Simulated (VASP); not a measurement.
# Bands of K₂Te along high-symmetry lines

K₂Te (space group Fm3̄m, No. 225); a = 8.233 Å. The bands below were taken from an LDA calculation with spin–orbit coupling by VASP (a plane-wave cutoff of 350 eV and 6 × 6 × 6 k-points). Dots are the computed points. Zero is the top of the valence band.

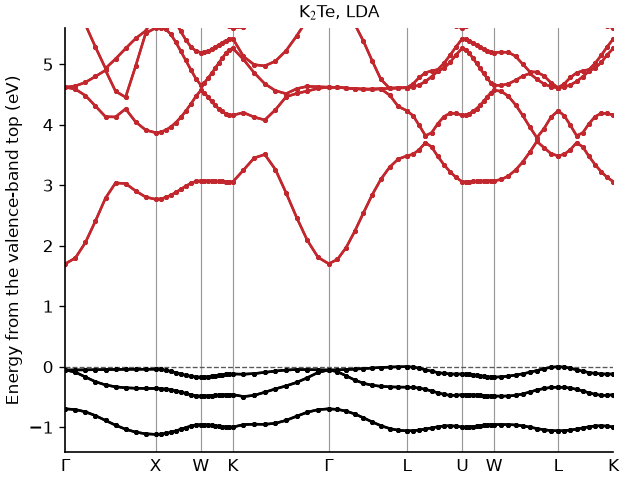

**Where on the path does the valence band peak?** At L.

**Where is the bottom of the conduction band?** At Γ.

**Is the gap on this path direct, and how large is it?** Indirect, 1.70 eV; the smallest vertical gap is 1.76 eV.

Gaps from LDA tend to fall short of measured ones, often by a third or more.

Measured cost: 78 s on 4 MPI ranks of Intel Xeon 6975P-C (Granite Rapids), shared host (VASP, SCF and bands, LDA, spin-orbit, K2Te, 3 atoms, k-mesh 6×6×6, cutoff 350 eV).
